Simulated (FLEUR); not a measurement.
# Collinear magnetic orders of CoTe with FLEUR, part 2 of 2

Wanted: the moments of CoTe and the energy of each order that was tried.

FLEUR MaX-R8.1; PBEsol with U = 3.5 eV on Co d; all-electron FLAPW, Dirac cores, scalar-relativistic bands.

So far, largest spin moment in the muffin-tin sphere (μB): step 2 (order 1, typed as ferro ++) 1.40.

The database entry behind the starting cell differs from later determinations by our own check (0.1 to 0.3 % short, probably kX units), so it need not match the best structure at ambient conditions.

### Step 3. Start 2: antiferro q=(0,1/2,0) +--+

Another pattern of signs weighs the neighbour shells otherwise.

This order needs a doubled cell of 8 atoms. The mesh is halved along the doubled vector, so that both cells sample the same points. The k list default-1 (kpts.xml, not shown) is a Γ-centred 6×3×6 mesh.

The input, inp.xml:

```
<?xml version="1.0" encoding="UTF-8" standalone="no"?>
<fleurInput fleurInputVersion="0.39">
   <comment>
      CoTe
   </comment>
   <calculationSetup>
      <cutoffs Kmax="3.6" Gmax="10.8" GmaxXC="10.8" numbands="0"/>
      <scfLoop itmax="130" minDistance="0.0001" maxIterBroyd="15" imix="Anderson" alpha="0.05" precondParam="0.0" spinf="2.0" sdNocoIR="T"/>
      <coreElectrons ctail="T" frcor="F" kcrel="0" coretail_lmax="0"/>
      <xcFunctional name="PBEs" relativisticCorrections="F"/>
      <magnetism jspins="2"/>
      <soc l_soc="F" theta="0.0" phi="0.0" spav="F"/>
      <expertModes spex="0" secvar="F"/>
      <geometryOptimization l_f="F" forcealpha="1.0" forcemix="BFGS" epsdisp="0.00001" epsforce="0.00001"/>
      <ldaU l_linMix="F" mixParam="0.05" spinf="1.0"/>
   </calculationSetup>
   <cell>
      <bzIntegration valenceElectrons="132.0" mode="hist" fermiSmearingEnergy="0.00293995">
         <kPointListSelection listName="default-1"/>
         <xi:include xmlns:xi="http://www.w3.org/2001/XInclude" href="kpts.xml"> </xi:include>
      </bzIntegration>
      <xi:include xmlns:xi="http://www.w3.org/2001/XInclude" href="sym.xml"> </xi:include>
      <bulkLattice scale="1.0">
         <bravaisMatrix>
            <row-1>    7.3434757201955998     0.0000000000000000     0.0000000000000000</row-1>
            <row-2>   -7.3434757201955998    12.7192730515033130     0.0000000000000000</row-2>
            <row-3>    0.0000000000000000     0.0000000000000000    10.1289320278560009</row-3>
         </bravaisMatrix>
      </bulkLattice>
   </cell>
   <atomSpecies>
      <species name="Cobalt (Co3.000" element="Co" atomicNumber="27">
         <mtSphere radius="2.41" gridPoints="797" logIncrement="0.015"/>
         <atomicCutoffs lmax="10" lnonsphr="8"/>
         <electronConfig flipSpins="F">
            <coreConfig>(1s1/2) (2s1/2) (2p1/2) (2p3/2)</coreConfig>
            <valenceConfig>(3s1/2) (3p1/2) (3p3/2) (4s1/2) (3d3/2) (3d5/2)</valenceConfig>
            <stateOccupation state="(3d3/2)" spinUp="2.0" spinDown="0.8"/>
            <stateOccupation state="(3d5/2)" spinUp="3.0" spinDown="1.2"/>
         </electronConfig>
         <energyParameters s="4" p="4" d="3" f="4"/>
         <ldaU l="2" U="3.5" J="0.0" l_amf="F"/>
         <lo type="SCLO" l="0" n="3" eDeriv="0"/>
         <lo type="SCLO" l="1" n="3" eDeriv="0"/>
      </species>
      <species name="Cobalt (Co-3.000" element="Co" atomicNumber="27">
         <mtSphere radius="2.41" gridPoints="797" logIncrement="0.015"/>
         <atomicCutoffs lmax="10" lnonsphr="8"/>
         <electronConfig flipSpins="F">
            <coreConfig>(1s1/2) (2s1/2) (2p1/2) (2p3/2)</coreConfig>
            <valenceConfig>(3s1/2) (3p1/2) (3p3/2) (4s1/2) (3d3/2) (3d5/2)</valenceConfig>
            <stateOccupation state="(3d3/2)" spinUp="0.8" spinDown="2.0"/>
            <stateOccupation state="(3d5/2)" spinUp="1.2" spinDown="3.0"/>
         </electronConfig>
         <energyParameters s="4" p="4" d="3" f="4"/>
         <ldaU l="2" U="3.5" J="0.0" l_amf="F"/>
         <lo type="SCLO" l="0" n="3" eDeriv="0"/>
         <lo type="SCLO" l="1" n="3" eDeriv="0"/>
      </species>
      <species name="Tellurium (Te)" element="Te" atomicNumber="52">
         <mtSphere radius="2.41" gridPoints="797" logIncrement="0.016"/>
         <atomicCutoffs lmax="10" lnonsphr="8"/>
         <electronConfig flipSpins="F">
            <coreConfig>(1s1/2) (2s1/2) (2p1/2) (2p3/2) (3s1/2) (3p1/2) (3p3/2) (4s1/2) (3d3/2) (3d5/2) (4p1/2) (4p3/2)</coreConfig>
            <valenceConfig>(5s1/2) (4d3/2) (4d5/2) (5p1/2) (5p3/2)</valenceConfig>
            <stateOccupation state="(5p1/2)" spinUp="0.666667" spinDown="0.666667"/>
            <stateOccupation state="(5p3/2)" spinUp="1.333333" spinDown="1.333333"/>
         </electronConfig>
         <energyParameters s="5" p="5" d="5" f="4"/>
         <lo type="SCLO" l="2" n="4" eDeriv="0"/>
      </species>
   </atomSpecies>
   <atomGroups>
      <atomGroup species="Cobalt (Co3.000">
         <relPos label="                   1">.0000000000 .0000000000 .0000000000</relPos>
         <relPos label="                   4">.0000000000 1.000/2.000 1.000/2.000</relPos>
         <force calculate="T" relaxXYZ="TTT"/>
      </atomGroup>
      <atomGroup species="Cobalt (Co-3.000">
         <relPos label="                   2">.0000000000 1.000/2.000 .0000000000</relPos>
         <relPos label="                   3">.0000000000 .0000000000 1.000/2.000</relPos>
         <force calculate="T" relaxXYZ="TTT"/>
      </atomGroup>
      <atomGroup species="Tellurium (Te)">
         <relPos label="                   5">1.000/3.000 1.000/3.000 1.000/4.000</relPos>
         <relPos label="                   6">1.000/3.000 -1.000/6.000 1.000/4.000</relPos>
         <relPos label="                   7">-1.000/3.000 1.000/6.000 -1.000/4.000</relPos>
         <relPos label="                   8">-1.000/3.000 -1.000/3.000 -1.000/4.000</relPos>
         <force calculate="T" relaxXYZ="TTT"/>
      </atomGroup>
   </atomGroups>
   <output dos="F" band="F" slice="F">
      <bandDOS minEnergy="-.5*Htr" maxEnergy="0.5*Htr" sigma="0.015" storeEVData="T"/>
      <plotting iplot="0" polar="F">
         <plot TwoD="T" vec1="  1.0  0.0  0.0" vec2="  0.0  1.0  0.0" vec3="  0.0  0.0  1.0" zero="  0.0  0.0  0.0" file="plot"/>
      </plotting>
      <moessbauerParams electricFieldGradient="F" isomerShift="F" coreHyperfine="F" valenceHyperfine="F"/>
   </output>
</fleurInput>
```

The input, crystal.txt:

```
CoTe
&input film=F cartesian=F /
3.88600000000  0.00000000000  0.00000000000
-3.88600000000  6.73074943820  0.00000000000
0.00000000000  0.00000000000  5.36000000000
1.8897261246
1.0 1.0 1.0

8
27 0.00000000000  0.00000000000  0.00000000000 : 3.000
27 0.00000000000  0.50000000000  0.00000000000 : -3.000
27 0.00000000000  0.00000000000  0.50000000000 : -3.000
27 0.00000000000  0.50000000000  0.50000000000 : 3.000
52 0.33333333338  0.33333333338  0.25000000000
52 0.33333333338  0.83333333338  0.25000000000
52 0.66666666662  0.16666666662  0.75000000000
52 0.66666666662  0.66666666662  0.75000000000

&kpt div1=6 div2=3 div3=6 gamma=T /
```

Started as:

```
> OMP_NUM_THREADS=1 inpgen -f crystal.txt > inpgen.log  # inp.xml is then edited as shown
> OMP_NUM_THREADS=1 mpirun -n 4 fleur_MPI > fleur.log
```

What it wrote:

```text
[banner, memory and clock lines left out]
Welcome to FLEUR        (www.flapw.de)
      MaX-Release 8.1          (www.max-centre.eu)

 ========== k-point set info ==========
 Selected k-point list: default-1
 k-point list type: mesh
 6 x 3 x 6
 Number of k points: 40

 ------------Calculation Setup---------------------------
 Number of PE/node        :            4
 Number of OMP-threads    :            1
 k-points in parallel     :            4
 pe's per k-point         :            1
 No of k-point loops      :           10
 Eigenvalue solver        :       lapack
 Number of basis functions:          856
 Approximate size of matrices (H+S) per k-point:         0.011 GB
 no density matrix found ... skipping LDA+U
 Reset of history
 Iteration:     1   Distance:      40.67395399 me/bohr^3
 Iteration:     2   Distance:      36.57784894 me/bohr^3
 Iteration:     3   Distance:      31.43485889 me/bohr^3
 Iteration:     4   Distance:      25.36302863 me/bohr^3
 Iteration:     5   Distance:      15.97944666 me/bohr^3
 Iteration:     6   Distance:       5.91211333 me/bohr^3
 Iteration:     7   Distance:       3.81703104 me/bohr^3
 Iteration:     8   Distance:       1.89031142 me/bohr^3
 Iteration:     9   Distance:       1.52833750 me/bohr^3
 Iteration:    10   Distance:       1.11396801 me/bohr^3
[... 18 iterations left out ...]
 Iteration:    29   Distance:       0.00146629 me/bohr^3
 Iteration:    30   Distance:       0.00081056 me/bohr^3
 Iteration:    31   Distance:       0.00075212 me/bohr^3
 Iteration:    32   Distance:       0.00056526 me/bohr^3
 Iteration:    33   Distance:       0.00054388 me/bohr^3
 Iteration:    34   Distance:       0.00032513 me/bohr^3
 Iteration:    35   Distance:       0.00031186 me/bohr^3
 Iteration:    36   Distance:       0.00022727 me/bohr^3
 Iteration:    37   Distance:       0.00012324 me/bohr^3
 Iteration:    38   Distance:       0.00009658 me/bohr^3

 ********************************************************************
 Run finished successfully
 Stop message:
   all done
 ********************************************************************

--- out.xml (last complete iteration) ---
<iteration numberForCurrentRun="   38" overallNumber="   38">
         [... left out ...]
         <bandgap value="0.0000000059" units="eV"/>
         <sumValenceSingleParticleEnergies value="-93.2842567059" units="Htr"/>
         <FermiEnergy value="0.3705959450" units="Htr"/>
         <valenceDensity>
            <mtCharges spin="1">
               <mtCharge atomType="1" total="8.9348531" s="1.2030114" p="3.2227504" d="4.4918722" f="0.0141781"/>
               <mtCharge atomType="2" total="7.4597486" s="1.1886737" p="3.2216050" d="3.0319672" f="0.0141862"/>
               <mtCharge atomType="3" total="6.7317419" s="0.6856282" p="1.0050797" d="5.0234194" f="0.0143975"/>
            </mtCharges>
            <mtCharges spin="2">
               <mtCharge atomType="1" total="7.4597486" s="1.1886737" p="3.2216050" d="3.0319672" f="0.0141862"/>
               <mtCharge atomType="2" total="8.9348531" s="1.2030114" p="3.2227504" d="4.4918722" f="0.0141781"/>
               <mtCharge atomType="3" total="6.7317419" s="0.6856282" p="1.0050797" d="5.0234194" f="0.0143975"/>
            </mtCharges>
            <spinDependentCharge spin="1" total="66.0000000" interstitial="6.2838290" mtSpheres="59.7161710"/>
            <spinDependentCharge spin="2" total="66.0000000" interstitial="6.2838290" mtSpheres="59.7161710"/>
            <totalCharge value="132.0000000000"/>
         </valenceDensity>
         [... left out ...]
         <magneticMomentsInMTSpheres units="muBohr">
            <globalMagMoment atomType="1" vec="0.00000   0.00000   1.47510"/>
            <localMagMoment atomType="1" vec="0.00000   0.00000   1.47510"/>
            <globalMagMoment atomType="2" vec="0.00000   0.00000  -1.47510"/>
            <localMagMoment atomType="2" vec="0.00000   0.00000  -1.47510"/>
            <globalMagMoment atomType="3" vec="0.00000   0.00000   0.00000"/>
            <localMagMoment atomType="3" vec="0.00000   0.00000   0.00000"/>
         </magneticMomentsInMTSpheres>
         [... left out ...]
         <totalEnergy value="   -32744.7713344208" units="Htr">
            <sumOfEigenvalues value="   -19677.8199402444">
               <coreElectrons value="-19584.5356835385"/>
               <valenceElectrons value="-93.2842567059"/>
            </sumOfEigenvalues>
            <densityCoulombPotentialIntegral value="-52847.6620607004"/>
            <densityEffectivePotentialIntegral value="-54066.1166694194"/>
            <chargeDenXCDenIntegral value="-927.4520963680"/>
            <FockExchangeEnergyValence value="0.0000000000"/>
            <FockExchangeEnergyCore value="0.0000000000"/>
         [... left out ...]
            <dftUCorrection value="-1.6250422755"/>
            <tkbTimesEntropy value="0.0017420423"/>
            <freeEnergy value="-32744.7730764630"/>
            <extrapolationTo0K value="-32744.7722054419"/>
         </totalEnergy>
         [... left out ...]
         <ldaUDensityMatrixConvergence>
            <distance spin="1" distance="0.000009"/>
            <distance spin="2" distance="0.000009"/>
         </ldaUDensityMatrixConvergence>
         <densityConvergence units="me/bohr^3">
            <chargeDensity spin="1" distance="0.0000617280"/>
            <chargeDensity spin="2" distance="0.0000618560"/>
            <overallChargeDensity distance="0.0000965815"/>
            <spinDensity distance="0.0000771042"/>
         </densityConvergence>
      </iteration>
```

Elapsed: 9.1 min, on 4 MPI ranks of Intel Xeon 6975P-C (Granite Rapids), shared host; peak memory 0.74 GiB; 36 min of CPU time.

Spin moment in the muffin-tin sphere by atom:

```csv
atom,spin moment in the muffin-tin sphere (μB)
Co1,1.48
Co2,-1.48
Co3,-1.48
Co4,1.48
Te5,0.00
Te6,0.00
Te7,0.00
Te8,0.00
```

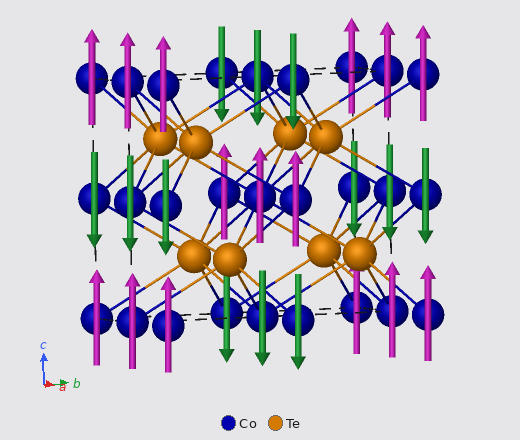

Spin moment in the muffin-tin sphere as arrows, the longest 1.48 μB. Up and down stand for the sign. Arrows give size and sign along the axis of quantisation, drawn up and down the page. The two directions have two colours. Bonds to atoms that aren't drawn are left out. 2×1×1 cells are drawn. Some periodic images of atoms are drawn too.

Numbers from this step:

| Item | Value |
| --- | --- |
| free energy | -891030.6677 eV |
| program's band gap on this mesh (in a metal only a level spacing) | 5.90e-9 eV |
| magnetization | 0 μB |
| final state | antiferromagnetic |

It lies 2.05 meV a seeded atom over the first start, and its largest moment is 1.48 μB against 1.40 μB.

### Step 4. Run 3 (antiferro q=(0,1/2,1/2) +-+-)

An opposed order shows whether neighbours prefer unlike signs.

The cell is doubled to 8 atoms to hold this order. The mesh is halved along the doubled vector, so that both cells sample the same points.

Edit inp.xml of step 3 so:

```diff
@@ -26,3 +26,3 @@
             <row-2>   -7.3434757201955998    12.7192730515033130     0.0000000000000000</row-2>
-            <row-3>    0.0000000000000000     0.0000000000000000    10.1289320278560009</row-3>
+            <row-3>   -3.6717378600977999     6.3596365257516565    10.1289320278560009</row-3>
          </bravaisMatrix>
@@ -75,3 +75,3 @@
          <relPos label="                   1">.0000000000 .0000000000 .0000000000</relPos>
-         <relPos label="                   4">.0000000000 1.000/2.000 1.000/2.000</relPos>
+         <relPos label="                   3">.0000000000 -1.000/4.000 1.000/2.000</relPos>
          <force calculate="T" relaxXYZ="TTT"/>
@@ -80,3 +80,3 @@
          <relPos label="                   2">.0000000000 1.000/2.000 .0000000000</relPos>
-         <relPos label="                   3">.0000000000 .0000000000 1.000/2.000</relPos>
+         <relPos label="                   4">.0000000000 1.000/4.000 1.000/2.000</relPos>
          <force calculate="T" relaxXYZ="TTT"/>
@@ -84,6 +84,12 @@
       <atomGroup species="Tellurium (Te)">
-         <relPos label="                   5">1.000/3.000 1.000/3.000 1.000/4.000</relPos>
-         <relPos label="                   6">1.000/3.000 -1.000/6.000 1.000/4.000</relPos>
-         <relPos label="                   7">-1.000/3.000 1.000/6.000 -1.000/4.000</relPos>
-         <relPos label="                   8">-1.000/3.000 -1.000/3.000 -1.000/4.000</relPos>
+         <relPos label="                   5">1.000/3.000 5.000/24.000 1.000/4.000</relPos>
+         <force calculate="T" relaxXYZ="TTT"/>
+      </atomGroup>
+      <atomGroup species="Tellurium (Te)">
+         <relPos label="                   6">1.000/3.000 -7.000/24.000 1.000/4.000</relPos>
+         <force calculate="T" relaxXYZ="TTT"/>
+      </atomGroup>
+      <atomGroup species="Tellurium (Te)">
+         <relPos label="                   7">-1.000/3.000 -5.000/24.000 -1.000/4.000</relPos>
+         <relPos label="                   8">-1.000/3.000 7.000/24.000 -1.000/4.000</relPos>
          <force calculate="T" relaxXYZ="TTT"/>
```

The input, crystal.txt:

```
CoTe
&input film=F cartesian=F /
3.88600000000  0.00000000000  0.00000000000
-3.88600000000  6.73074943820  0.00000000000
-1.94300000000  3.36537471910  5.36000000000
1.8897261246
1.0 1.0 1.0

8
27 0.00000000000  0.00000000000  0.00000000000 : 3.000
27 0.00000000000  0.50000000000  0.00000000000 : -3.000
27 0.00000000000  0.75000000000  0.50000000000 : 3.000
27 0.00000000000  0.25000000000  0.50000000000 : -3.000
52 0.33333333330  0.20833333330  0.25000000000
52 0.33333333330  0.70833333330  0.25000000000
52 0.66666666660  0.79166666660  0.75000000000
52 0.66666666660  0.29166666660  0.75000000000

&kpt div1=6 div2=3 div3=6 gamma=T /
```

What it wrote:

```text
[banner, memory and clock lines left out]
Welcome to FLEUR        (www.flapw.de)
      MaX-Release 8.1          (www.max-centre.eu)

 ========== k-point set info ==========
 Selected k-point list: default-1
 k-point list type: mesh
 6 x 3 x 6
 Number of k points: 40

 [... set-up left out ...]
 no density matrix found ... skipping LDA+U
 Reset of history
 Iteration:     1   Distance:      41.11700915 me/bohr^3
 Iteration:     2   Distance:      37.30885479 me/bohr^3
 Iteration:     3   Distance:      31.60051611 me/bohr^3
 Iteration:     4   Distance:      25.09840802 me/bohr^3
[...]
[... left out ...]
            <freeEnergy value="-32744.7673963818"/>
            <extrapolationTo0K value="-32744.7661644342"/>
         </totalEnergy>
         [... left out ...]
         <ldaUDensityMatrixConvergence>
            <distance spin="1" distance="0.000010"/>
            <distance spin="2" distance="0.000009"/>
         </ldaUDensityMatrixConvergence>
         <densityConvergence units="me/bohr^3">
            <chargeDensity spin="1" distance="0.0000684366"/>
            <chargeDensity spin="2" distance="0.0000609444"/>
            <overallChargeDensity distance="0.0000923738"/>
            <spinDensity distance="0.0000908991"/>
         </densityConvergence>
      </iteration>
```

Wall time 20 min (4 MPI ranks); peak memory 1.1 GiB.

Spin moment in the muffin-tin sphere by atom:

```csv
atom,spin moment in the muffin-tin sphere (μB)
Co1,1.47
Co2,-1.47
Co3,1.47
Co4,-1.47
Te5,0.09
Te6,-0.09
Te7,0.00
Te8,0.00
```

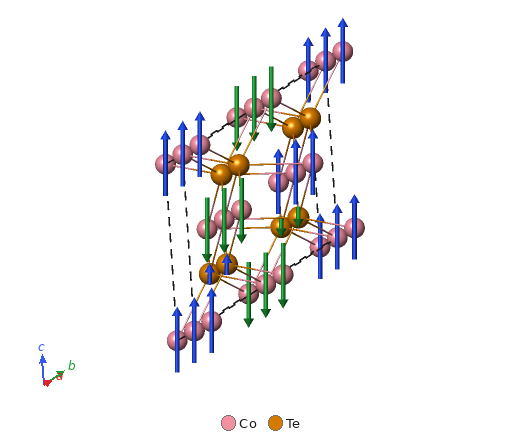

Spin moment in the muffin-tin sphere as arrows, the longest 1.47 μB. Up and down stand for the sign. Arrows give size and sign along the axis of quantisation, drawn up and down the page. Each arrow also spans its atom, so small moments look longer than they are. The two directions have two colours. Bonds to atoms that aren't drawn are left out. 2×1×1 cells are drawn. Some periodic images of atoms are drawn too.

This step gave:

```
free energy                                                       : -891030.5132 eV
program's band gap on this mesh (in a metal only a level spacing) : 2.44e-4 eV
magnetization                                                     : 0 μB
final state                                                       : antiferromagnetic
```

It lies 40.7 meV a seeded atom over the first start, and its largest moment is 1.47 μB against 1.40 μB.

### Step 5. The states side by side

Free energies are divided by the number of seeded atoms, so that cells of unlike size compare. Wavevectors q in the names are fractions of the primitive cell's reciprocal vectors.

Orders:

```csv
start,final state,typed order kept,energy over the lowest (meV a seeded atom),largest sphere moment (μB),net moment (μB a primitive cell),mesh matched,CPU time (s)
ferro ++,"ferromagnetic, with opposed induced moments",yes,0,1.403,2.387,yes,233.7
"antiferro q=(0,1/2,0) +--+",antiferromagnetic,yes,2.049,1.475,0,yes,2177
"antiferro q=(0,1/2,1/2) +-+-",antiferromagnetic,yes,40.69,1.47,0,yes,4800
```

### Step 6. What came out

| Item | Value |
| --- | --- |
| lowest state found | ferromagnetic (typed ferro ++) |
| largest site spin moment | 1.40 μB |
| next finished state | antiferromagnetic, 2.05 meV a seeded atom higher |

In words: The lowest state found is ferromagnetic, reached from the start ferro ++, with moments up to 1.40 μB. The two lowest states lie so close that the mesh, the functional or spin–orbit coupling could swap them. Only 3 starts were tried; other patterns of signs, canted and longer-period orders were not.

[Logs and program files are shortened in this print: banners, set-up blocks, solver, clock and traceback lines can be left out without a mark of their own.]

[Logs are printed without paths, hosts, clocks, repeated set-up lines and the standing remarks that a program may print on its own settings, such as how far it seeks lower states.]

[Hosts, paths, dates, database ids (printed as entryN), source tags and the programs' standing remarks are cut or masked in the printed files.]

[Where a cell is said to come from a database of computed structures, the database is the Materials Project.]
